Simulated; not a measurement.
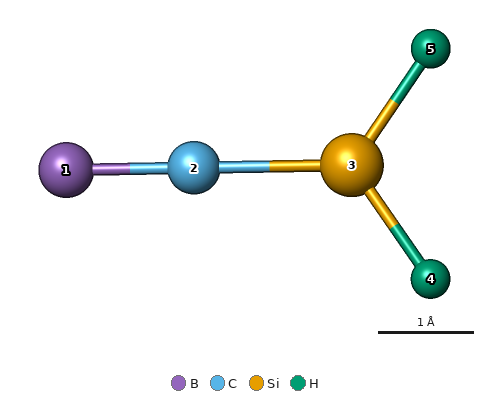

*The input geometry (ball-and-stick view, seen on its broad side; atoms are numbered from 1 in the order of the input).*

## Run report: CH2BSi, single-point calculation

The run: single-point calculation of CH2BSi, multiplicity 2, SMILES B#C[SiH2]. Method and program: UKS B3LYP-D4/def2-TZVPP.

The geometry is a minimum found at another level. The geometry comes from this level: PBE0-D4/def2-TZVP.

**Input**
```yaml
crystal:
  periodic: [false, false, false]
  atoms:
    - {symbol: B, position_ang: [-0.782890, -1.013750, 2.057387]}
    - {symbol: C, position_ang: [-0.344935, -0.446044, 0.908504]}
    - {symbol: Si, position_ang: [0.195880, 0.253611, -0.514640]}
    - {symbol: H, position_ang: [-0.072989, -0.287204, -1.868044]}
    - {symbol: H, position_ang: [1.004934, 1.493387, -0.583207]}
basis:
  gaussian: {orbitals: def2-TZVPP}
magnetization: {spin_polarized: true, initial_magnetization: 1}
hamiltonian: {xc: {name: B3LYP}, dispersion: d4}
```

Hardware: 2 threads of Arm Neoverse V2, 23 GiB of memory available, shared host.

Launched with:
```bash
dft run in.yaml --threads 2 --pin off --events-out ev --progress --plain --max-ram 4352MiB
```

**What the program printed**
```
Functional definition: B3LYP
  name "B3LYP"
  cite "Stephens, Devlin, Chabalowski & Frisch, J. Phys. Chem. 98, 11623 (1994) doi:10.1021/j100096a001"
  cite "Becke, Phys. Rev. A 38, 3098 (1988) doi:10.1103/PhysRevA.38.3098"
  cite "Lee, Yang & Parr, Phys. Rev. B 37, 785 (1988) doi:10.1103/PhysRevB.37.785"
  cite "Vosko, Wilk & Nusair, Can. J. Phys. 58, 1200 (1980) doi:10.1139/p80-159"
  parameter a0 = 0.2
  parameter ax = 0.72
  parameter ac = 0.81
  exchange = (1 - a0 - ax)*slater_x + ax*b88_x + a0*exact_x
  correlation = (1 - ac)*vwn_rpa_c + ac*lyp_c
758 factors; their error is unknown
mean field evaluation 1: about -9606.9285 eV, gradient 5.1e1 eV
mean field evaluation 2: about -9567.8897 eV, gradient 7.7e1 eV
mean field evaluation 4: about -9619.2538 eV, gradient 6.5e0 eV
mean field evaluation 8: about -9619.5694 eV, gradient 2.2e-1 eV
mean field evaluation 16: about -9619.5827 eV, gradient 9.1e-4 eV
mean field evaluation 32: about -9618.0998 eV, gradient 6.8e0 eV
mean field -9619.58272386 eV, -353.5131447145 hartree, gradient 3.3e-5 eV, S^2 0.767858; 4 other end points of the search recorded, 0 dependent functions left out
reference -9619.58294645 eV, -353.5131528945 hartree; 14, 13 occupied and 118, 119 virtual orbitals, 758 factors
Total energy: -9619.75561585 eV, -353.5194983780 hartree
```

**Results in brief**

- outcome: converged
- total energy: −9619.7556 eV
- mean-field energy: −9619.5829 eV
- dispersion energy: −0.1727 eV
- ⟨S²⟩: 0.768
- SCF solution under orbital rotations: stable
- wall time: 2.6 s (CPU time 5 s)
- peak memory: 0.23 GiB
